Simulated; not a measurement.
# LaN: complex band structure

Wanted: the complex bands of LaN across its gap.

Calculated with an electronic-structure code; PBE DFT, plane waves, PAW files, in the first sound run; inputs show where later runs differ.

## 1. Starting point

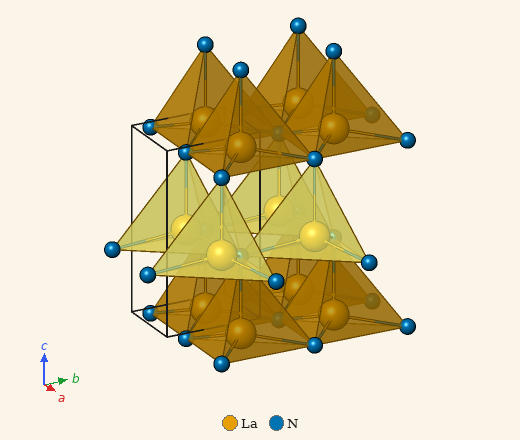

The starting structure, seen slightly off an axis (lanthanum orange, nitrogen blue). 2×2×1 cells are drawn. Some periodic images of atoms are drawn too.

Coordinates:

```
La N
1.0
     4.13622    0.00000    0.00000
    -2.06811    3.58207    0.00000
     0.00000    0.00000    5.92259
La N
2 2
Direct
  0.33333 0.66667 0.99755
  0.66667 0.33333 0.49755
  0.33333 0.66667 0.41245
  0.66667 0.33333 0.91245
```

## 2. The bulk crystal and its band edges

The energy window and the wavevectors of the next steps follow from the band edges, so these are searched first, off the mesh as well.

Contents of input.yaml:

```yaml
crystal:
  lattice:
    - [4.136222531, 0.0, 0.0]
    - [-2.0681112655, 3.5820737876, 0.0]
    - [0.0, 0.0, 5.9225931]
  atoms:
    - { symbol: La, position: [0.3333333333, 0.6666666667, 0.99754766] }
    - { symbol: La, position: [0.6666666667, 0.3333333333, 0.49754766] }
    - { symbol: "N", position: [0.3333333333, 0.6666666667, 0.41245234] }
    - { symbol: "N", position: [0.6666666667, 0.3333333333, 0.91245234] }
kpoints:
  mp_grid: { grid: [6, 6, 4] }
  band_path: { path: [VBM, CBM], npoints: 30 }
scf:
  occupations: { method: fixed }
hamiltonian:
  xc: pbe
output:
  eigenvalues: true
```

On the command line:

```
$ dft run input.yaml --threads 2 --pin off --max-ram 4096MiB --backend cpu --events-out ev --progress --plain --runs-dir out
```

Numbers of over 12 decimals in the logs are rounded to 6 here.

The program printed:

```text
Engine: dft, aarch64-unknown-linux-gnu
Pseudopotentials: kind: paw
Pseudopotential: La, paw, valence charge 11, recommended cutoff 420 eV (normal), La.paw
Pseudopotential: N, paw, valence charge 5, recommended cutoff 420 eV (normal), N.paw
Functional definition: PBE
  parameter kappa = 0.804
  parameter beta = 0.066725
  exchange = pbe_x(kappa = kappa, mu = beta*pi^2/3)
  correlation = pbe_c(beta = beta)
Crystal: 4 atoms, lattice volume = 87.751 Å³
Basis set: ecut = 420 eV, 1663 PW (Γ)
Bands: 20, of which v1, the nominal top of the filled ones, is band 16 counted from 1 (15 counted from 0)
Symmetry: 12 space group operations
Space group: P63mc (ITA 186), of the structure as read, at distance tolerance 4.4e-5 Å
k-points: 21 of 144 (time reversal used)
Non-local potential: La, projectors of the file, l = 0: 3, l = 1: 2, l = 2: 2, l = 3: 3
Non-local potential: N, projectors of the file, l = 0: 2, l = 1: 2, l = 2: 1
PAW form: soft (Blöchl's): semilocal exchange-correlation on the pseudo side does not see the compensation charge
PAW one-centre angular grid: La, 590 points (default); XC on 64 Gauss nodes
PAW one-centre angular grid: N, 110 points (default); XC on 64 Gauss nodes
Initial density: superposition of atomic densities (neutral atoms: chi_scale 0, normalization atom), corrected by the library's trained network
Initial wavefunctions: pseudopotential atomic-orbital guess
Functional: x = pbe(κ = 0.804, μ = 0.219515), c = pbe(β = 0.066725)
SCF iter   1: F=—  HF=-13273.348920 eV  |F-HF|=—  |Δ(HF+E_count)|=         —  Δρ=2.46e-3  dr2=5.80e-3  ethr=1.77e-3  ⟨swp⟩=4.5  Hψ=1819  notcnv=0  defer=32
preconditioner: auto → Resta (q_TF=auto, 2.306 Å⁻¹)  ε∞=4.4  [insulator: Δε(μ)=1.109 eV  Ē_g=11.406 eV  n_scr=22 (ndim 8)  ℏωp=21.0 eV  f_vac=0.004  ε∞_Penn≈4.4]
SCF iter   2: F=—  HF=-13273.348312 eV  |F-HF|=—  |Δ(HF+E_count)|=   6.07e-4  Δρ=1.56e-3  dr2=1.36e-3  ethr=1.81e-5  ⟨swp⟩=3.3  Hψ=988  notcnv=0  defer=41
SCF iter   3: F=—  HF=-13273.348760 eV  |F-HF|=—  |Δ(HF+E_count)|=   4.48e-4  Δρ=7.14e-4  dr2=4.14e-4  ethr=4.26e-6  ⟨swp⟩=2.0  Hψ=600  notcnv=0  defer=41
SCF iter   4: F=—  HF=-13273.348996 eV  |F-HF|=—  |Δ(HF+E_count)|=   2.36e-4  Δρ=1.76e-4  dr2=2.00e-5  ethr=1.29e-6  ⟨swp⟩=3.0  Hψ=801  notcnv=0  defer=41
SCF iter   5: F=—  HF=-13273.349015 eV  |F-HF|=—  |Δ(HF+E_count)|=   1.89e-5  Δρ=2.47e-5  dr2=6.28e-7  ethr=6.25e-8  ⟨swp⟩=3.0  Hψ=794  notcnv=0  defer=38
SCF iter   6: F=-13273.349016 eV  HF=-13273.349016 eV  |F-HF|=6.73e-8  |Δ(HF+E_count)|=   9.64e-7  Δρ=6.56e-6  dr2=5.29e-8  ethr=3.13e-10  ⟨swp⟩=8.8  Hψ=1687  notcnv=0
SCF 1 converged in 6 iterations: F = -13273.349016 eV  dr2 = 5.29e-8
  greatest PAW one-centre occupation: 0.972 electrons in one spin orbital (limit 2), on the La atom at site 1 (counted from 0), in its partial waves of l = 0
NSCF: frozen V_eff on 28 k-points
NSCF: frozen V_eff on 28 k-points
[...]
SCF converged after 6 iterations
Free energy (F): -13273.349016 eV
Harris-Foulkes:  -13273.349016 eV  (|F-HF|=6.73e-8)
Internal energy: -13273.349016 eV  (E = F + TS)
E sigma→0 (E₀):  -13273.349016 eV
Fermi energy:    9.574708 eV
--- Per-component energies (eV) ---
  E_band       = -62.107940
  E_kinetic    = 644.127173
  E_local      = -1158.540772  (includes V_loc(G=0)·N_el)
  E_nonlocal   = 283.152001
  E_hartree    = 391.692164
  E_xc         = -400.338921
  E_vxc        = -449.619943  (∫ρ·V_xc dr)
  E_paw        = -11086.833580  (= ΣΔE_a)
  E_vpaw       = -164.614300  (= ΣTr[D̂ρ^β])
  E_aug_tail   = 0.000181  (compensation charges beyond the density's cutoff)
  E_ewald      = -1946.607261
  E_smearing   = -0.000000  (= −TS)
  E_closure    = 0.000000  (closes the sum)
  Σ components = -13273.349016   (vs F -13273.349016, Δ=0.00e0)
--- Band table (eV; the first three rows and the last of 21) ---
  k-point 0: bands = [... 12 lower, 7.8623, 7.8623, 8.0514, 9.0816, 10.6684, 12.3347, 12.3347, 12.6866]
  k-point 1: bands = [... 12 lower, 7.6636, 7.7258, 7.7258, 8.4545, 11.1670, 12.4254, 12.5562, 12.5562]
  k-point 2: bands = [... 12 lower, 7.4621, 7.4621, 7.6402, 7.6402, 11.8604, 11.8604, 12.8646, 12.8646]
  k-point 20: bands = [... 12 lower, 8.2013, 8.2013, 8.7532, 8.7532, 11.5636, 11.5636, 12.9361, 12.9361]
```

Run time: 6.2 s. Hardware: 2 threads of Arm Neoverse V2, shared host; peak memory 0.31 GiB.

Numbers from this step:

| Quantity | Value |
| --- | --- |
| free energy | -13273.3490 eV |
| Fermi energy | 9.575 eV |
| gap on the k-mesh | 1.094 eV |
| gap on path | 1.094 eV, by band count; negative where bands overlap |
| direct gap on path | 1.571 eV |
| edge places on path | 0, 1.013 1/A along the path |

The electronic bands at the labelled points (eV, zero at the Fermi level (highest filled level under fixed occupations); v1 is the highest filled band, c1 the lowest empty one):

```csv
point,v4,v3,v2,v1,c1,c2,c3,c4
VBM,-1.44,-1.10,-1.10,0.00,1.57,2.23,2.99,2.99
CBM,-1.71,-1.71,-1.52,-0.49,1.09,2.76,2.76,3.11
```

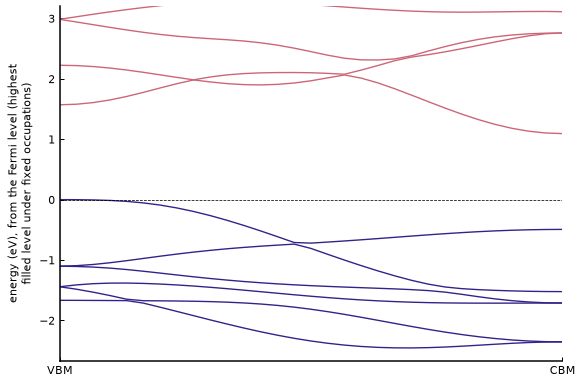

Electronic bands along the path; lines of filled and empty bands in two colours.

The searched edges give 1.09 eV, as on the mesh.

## 3. Decaying states in the gap, plane (001), k-mesh 6×6×4

This step: PBE DFT, plane waves, PAW files; complex bands by layer matching along the plane's normal.

The same crystal is laid in a cell whose first two vectors span the (001) plane (indices of the standard conventional cell, whose axes can be ordered otherwise than in the bulk input). At fixed energy and wavevector in the plane the solver finds all kz, real and complex. A few wavevectors are listed, (0, 0), (-0.3333, 0.3333) and (0.5, 0) in units of the plane's reciprocal vectors; the slowest state needn't be among them.

Contents of input.yaml:

```yaml
crystal:
  lattice:
    - [4.136222531, 0.0, 0.0]
    - [2.0681112655, 3.5820737876, 0.0]
    - [0.0, 0.0, 5.9225931]
  atoms:
    - { symbol: La, position: [0.3333333333, 0.3333333333, 0.99754766] }
    - { symbol: La, position: [0.6666666667, 0.6666666667, 0.49754766] }
    - { symbol: "N", position: [0.3333333333, 0.3333333333, 0.41245234] }
    - { symbol: "N", position: [0.6666666667, 0.6666666667, 0.91245234] }
kpoints:
  mp_grid: { grid: [6, 6, 4] }
scf:
  occupations: { method: fixed }
hamiltonian:
  xc: pbe
output:
  eigenvalues: true
  transmission:
    leads: [[0, 0]]
    kpoints: [[0.0, 0.0], [-0.3333, 0.3333], [0.5, 0.0]]
    e_range: [-1.0, 2.09]
    de: 0.08
```

The program printed:

```text
[...]
Crystal: 4 atoms, lattice volume = 87.751 Å³
Basis set: ecut = 420 eV, 1663 PW (Γ)
Bands: 20, of which v1, the nominal top of the filled ones, is band 16 counted from 1 (15 counted from 0)
Symmetry: 12 space group operations
[...]
k-points: 21 of 144 (time reversal used)
[...]
SCF iter   1: F=—  HF=-13273.348915 eV  |F-HF|=—  |Δ(HF+E_count)|=         —  Δρ=2.46e-3  dr2=5.79e-3  ethr=1.77e-3  ⟨swp⟩=4.6  Hψ=1838  notcnv=0  defer=31
[...]
SCF iter   6: F=-13273.349016 eV  HF=-13273.349016 eV  |F-HF|=6.69e-8  |Δ(HF+E_count)|=   9.50e-7  Δρ=6.56e-6  dr2=5.16e-8  ethr=3.13e-10  ⟨swp⟩=8.8  Hψ=1665  notcnv=0
SCF 1 converged in 6 iterations: F = -13273.349016 eV  dr2 = 5.16e-8
[...]
transmission: 8 of 24 steps passed
transmission: 16 of 24 steps passed
transmission: 24 of 24 steps passed
SCF converged after 6 iterations
Free energy (F): -13273.349016 eV
[...]
Internal energy: -13273.349016 eV  (E = F + TS)
E sigma→0 (E₀):  -13273.349016 eV
Fermi energy:    9.574707 eV
[...]
--- Band table (eV; the first three rows and the last of 21) ---
  k-point 0: bands = [... 12 lower, 7.8623, 7.8623, 8.0514, 9.0816, 10.6684, 12.3347, 12.3347, 12.6866]
  k-point 1: bands = [... 12 lower, 7.6636, 7.7258, 7.7258, 8.4545, 11.1670, 12.4254, 12.5562, 12.5562]
  k-point 2: bands = [... 12 lower, 7.4621, 7.4621, 7.6402, 7.6402, 11.8604, 11.8604, 12.8646, 12.8646]
  k-point 20: bands = [... 12 lower, 8.2013, 8.2013, 8.7532, 8.7532, 11.5636, 11.5636, 12.9361, 12.9361]
--- Transmission ---
  basis      : 121 plane waves across, 8 finite elements along
  points     : 3, as listed
  energies   : 39 from -1.000000 to 2.040000 eV about the Fermi level, 0.080000 eV apart; the leads are filled to 0.546848 eV, and channels, transmission and decay are at 0.520000 eV
  crystal 0  : N2La2, at the sites [0, 0], period 5.9226 Å: whole cells are its period
    offset         : up to 0.0000 Å between an atom of the period and one for which it stands
    channels       : 0.000000e0 a spin
    conductance    : none, the energies end too early or step too widely for 300 K: set another output.transmission.e_range or a lower de, or, where they end at an eighth of basis.ecutwfc, a higher one
    slowest decay  : 0.1975 /Å at (0.0000, 0.0000)
```

The job ended after 9 s (2 threads; peak memory 0.43 GiB; 18 s of CPU time).

This step gave:

```yaml
level_to_which_the_leads_are_filled: 0.5468 eV from the Fermi level
decay_constant_at_the_filling_level_zone_centre: 0.1975 Å⁻¹
decay_constant_at_the_filling_level_slowest_listed_point: 0.1975 Å⁻¹
```

K parallel (0, 0); values up to 1.5 1/Å, a degenerate pair printed once or twice; energies at which all values exceed this have no row. The Im kz of the slowest decaying states by energy, zero at the highest filled level on the SCF mesh:

```csv
energy (eV),decay 1 (Å⁻¹),decay 2 (Å⁻¹),decay 3 (Å⁻¹),decay 4 (Å⁻¹)
-1.00,0.197,0.459,0.663,1.03
-0.76,0.218,0.500,0.656,0.990
-0.44,0.0686,0.232,0.538,0.642
-0.20,0.154,0.234,0.558,0.629
-0.04,0.187,0.232,0.567,0.619
0.12,0.212,0.227,0.575,0.608
0.36,0.212,0.241,0.583,0.590
0.68,0.176,0.270,0.563,0.588
0.92,0.123,0.286,0.539,0.588
1.24,0.302,0.504,0.583,0.614
1.48,0.311,0.473,0.558,0.576
1.80,0.319,0.424,0.483,0.561
2.04,0.322,0.378,0.428,0.546
```

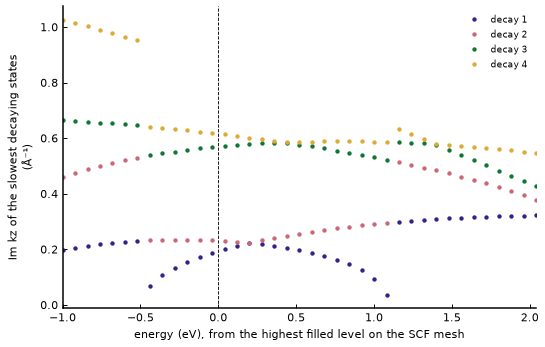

Im kz of the slowest decaying states, plotted against energy.

K parallel (0, 0). Re kz of states that move upwards, channel 1 against energy, zero at the highest filled level on the SCF mesh:

```csv
energy (eV),"Re kz of states that move upwards, channel 1 (Å⁻¹)"
-1.00,-0.232
-0.84,-0.186
-0.68,-0.133
-0.44,-
-0.28,-
-0.12,-
-0.04,-
0.04,-
0.28,-
0.44,-
0.60,-
0.76,-
1.00,-
1.16,0.0827
1.32,0.162
1.48,0.224
1.72,0.312
1.88,0.371
2.04,0.432
```

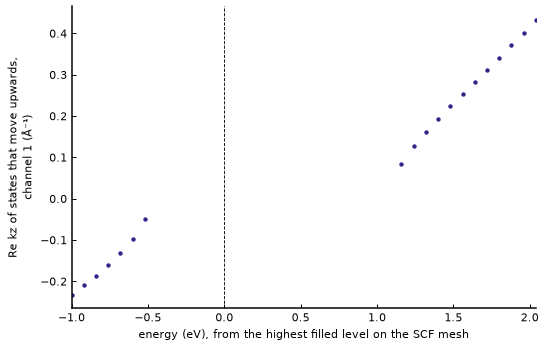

Re kz of states that move upwards, channel 1, plotted against energy.

K parallel (-0.3333, 0.3333); values up to 1.5 1/Å, a degenerate pair printed once or twice; energies at which all values exceed this have no row. Im kz of the slowest decaying states against energy, zero at the highest filled level on the SCF mesh:

```csv
energy (eV),decay 1 (Å⁻¹),decay 2 (Å⁻¹),decay 3 (Å⁻¹),decay 4 (Å⁻¹)
-1.00,0.108,0.108,0.498,0.498
-0.76,0.176,0.176,0.568,0.569
-0.44,0.220,0.220,0.621,0.621
-0.20,0.240,0.645,0.645,0.816
-0.04,0.250,0.656,0.656,0.780
0.12,0.184,0.258,0.665,0.741
0.36,0.266,0.315,0.675,0.675
0.68,0.271,0.451,0.549,0.681
0.92,0.272,0.486,0.682,0.682
1.24,0.268,0.268,0.442,0.679
1.48,0.233,0.261,0.261,0.498
1.80,0.248,0.248,0.519,0.556
2.04,0.233,0.233,0.405,0.583
```

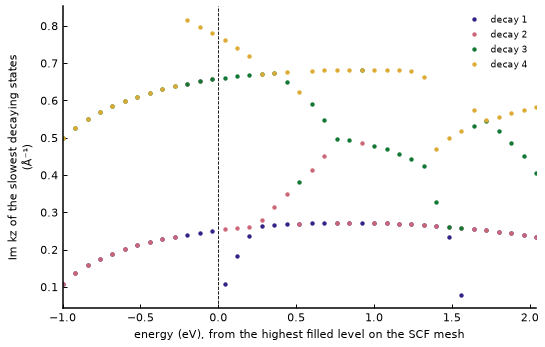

Im kz of the slowest decaying states, plotted against energy.

K parallel (-0.3333, 0.3333). Re kz of states that move upwards, channel 1 against energy, zero at the highest filled level on the SCF mesh:

```csv
energy (eV),"Re kz of states that move upwards, channel 1 (Å⁻¹)"
-1.00,0.458
-0.84,0.523
-0.68,-0.473
-0.44,-0.369
-0.28,-0.290
-0.12,-0.187
-0.04,-0.107
0.04,-
0.28,-
0.44,-
0.60,-
0.76,-
1.00,-
1.16,-
1.32,-
1.48,-
1.72,0.299
1.88,0.442
2.04,-0.487
```

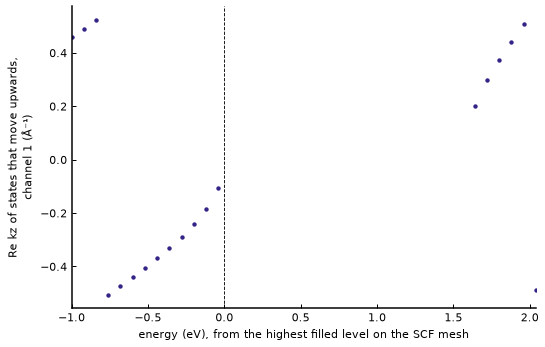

Re kz of states that move upwards, channel 1, plotted against energy.

K parallel (0.5, 0); values up to 1.5 1/Å, a degenerate pair printed once or twice; energies at which all values exceed this have no row. Im kz of the slowest decaying states against energy, zero at the highest filled level on the SCF mesh:

```csv
energy (eV),decay 1 (Å⁻¹),decay 2 (Å⁻¹),decay 3 (Å⁻¹),decay 4 (Å⁻¹)
-1.000,0.399,0.506,0.905,1.21
-0.520,0.143,0.192,0.521,0.563
-0.040,0.236,0.247,0.317,0.508
0.520,0.259,0.273,0.470,0.502
1.000,0.238,0.286,0.422,0.588
1.480,0.150,0.286,0.366,0.565
1.960,0.279,0.311,0.467,0.505
```

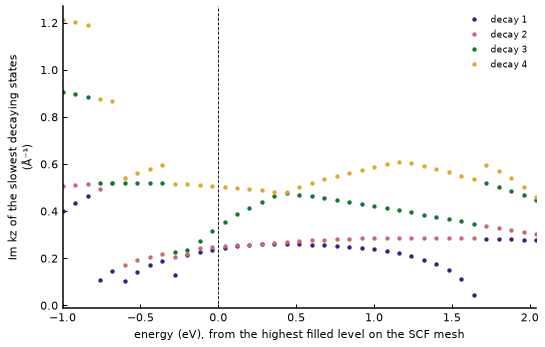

Im kz of the slowest decaying states, plotted against energy.

At the listed wavevectors the last open channel is at -0.04 eV and the next at +1.16 eV on the grid. At +0.52 eV, the grid energy nearest the filling level (the middle of the gap on the SCF mesh), the slowest state at the listed wavevectors decays with κ = 0.198 Å⁻¹, its amplitude falling by e over 5.1 Å. Through 1 nm of this crystal that state's transmission falls by exp(−2 × 0.198 Å⁻¹ × 10 Å) = 0.019.

## 4. Decay over the two-dimensional zone

The listed points could miss the slowest state, so one energy near mid-gap is solved on a mesh of 14×14.

input.yaml: that of step 3 with these lines changed.

```diff
@@ -18,6 +18,2 @@
   eigenvalues: true
-  transmission:
-    leads: [[0, 0]]
-    kpoints: [[0.0, 0.0], [-0.3333, 0.3333], [0.5, 0.0]]
-    e_range: [-1.0, 2.09]
-    de: 0.08
+  transmission: { leads: [[0, 0]], kmesh: [14, 14], e_range: [0.55, 0.56], de: 0.05 }
```

The program printed:

```text
[...]
Crystal: 4 atoms, lattice volume = 87.751 Å³
Basis set: ecut = 420 eV, 1663 PW (Γ)
Bands: 20, of which v1, the nominal top of the filled ones, is band 16 counted from 1 (15 counted from 0)
Symmetry: 12 space group operations
[...]
k-points: 21 of 144 (time reversal used)
[...]
SCF iter   1: F=—  HF=-13273.348915 eV  |F-HF|=—  |Δ(HF+E_count)|=         —  Δρ=2.46e-3  dr2=5.79e-3  ethr=1.77e-3  ⟨swp⟩=4.6  Hψ=1838  notcnv=0  defer=31
[...]
SCF iter   6: F=-13273.349016 eV  HF=-13273.349016 eV  |F-HF|=6.69e-8  |Δ(HF+E_count)|=   9.50e-7  Δρ=6.56e-6  dr2=5.16e-8  ethr=3.13e-10  ⟨swp⟩=8.8  Hψ=1665  notcnv=0
SCF 1 converged in 6 iterations: F = -13273.349016 eV  dr2 = 5.16e-8
[...]
transmission: 32 of 192 steps passed
transmission: 64 of 192 steps passed
[...]
transmission: 192 of 192 steps passed
SCF converged after 6 iterations
Free energy (F): -13273.349016 eV
[...]
Internal energy: -13273.349016 eV  (E = F + TS)
E sigma→0 (E₀):  -13273.349016 eV
Fermi energy:    9.574707 eV
[...]
--- Band table (eV; the first three rows and the last of 21) ---
  k-point 0: bands = [... 12 lower, 7.8623, 7.8623, 8.0514, 9.0816, 10.6684, 12.3347, 12.3347, 12.6866]
  k-point 1: bands = [... 12 lower, 7.6636, 7.7258, 7.7258, 8.4545, 11.1670, 12.4254, 12.5562, 12.5562]
  k-point 2: bands = [... 12 lower, 7.4621, 7.4621, 7.6402, 7.6402, 11.8604, 11.8604, 12.8646, 12.8646]
  k-point 20: bands = [... 12 lower, 8.2013, 8.2013, 8.7532, 8.7532, 11.5636, 11.5636, 12.9361, 12.9361]
--- Transmission ---
  basis      : 121 plane waves across, 8 finite elements along
  points     : 24, standing for a mesh of 14 x 14
  energies   : 1 from 0.550000 to 0.550000 eV about the Fermi level; the leads are filled to 0.546848 eV, and channels, transmission and decay are at 0.550000 eV
  crystal 0  : N2La2, at the sites [0, 0], period 5.9226 Å: whole cells are its period
[...]
channels       : 0.000000e0 a spin
    conductance    : none, crystal 0 has no channel at the energies, or these end too early or step too widely for 300 K: set another output.transmission.e_range or a lower de, or, where they end at an eighth of basis.ecutwfc, a higher one
    slowest decay  : 0.1941 /Å at (0.0000, 0.0000)
```

It took 10 s on 2 threads; peak memory 0.45 GiB; 20 s of CPU time.

Numbers from this step:

```
least decay constant on the mesh : 0.1941 Å⁻¹
```

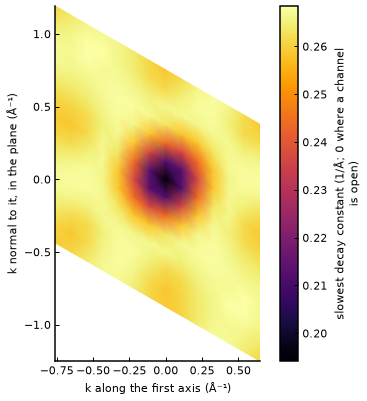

Slowest decay constant (1/Å; 0 where a channel is open) over k1 and k2. At 0.5500 eV from the Fermi level.

The least value on the mesh is 0.194 Å⁻¹ at +0.55 eV. At that energy the listed points give about 0.194 Å⁻¹ by interpolation, so the mesh holds no clearly slower state.

[end of part 1 of 3]

[Logs are printed without paths, hosts, clocks, repeated set-up lines and the standing remarks that a program may print on its own settings, such as how far it seeks lower states.]

[Hosts, paths, dates, database ids (printed as entryN), source tags and the programs' standing remarks are cut or masked in the printed files.]
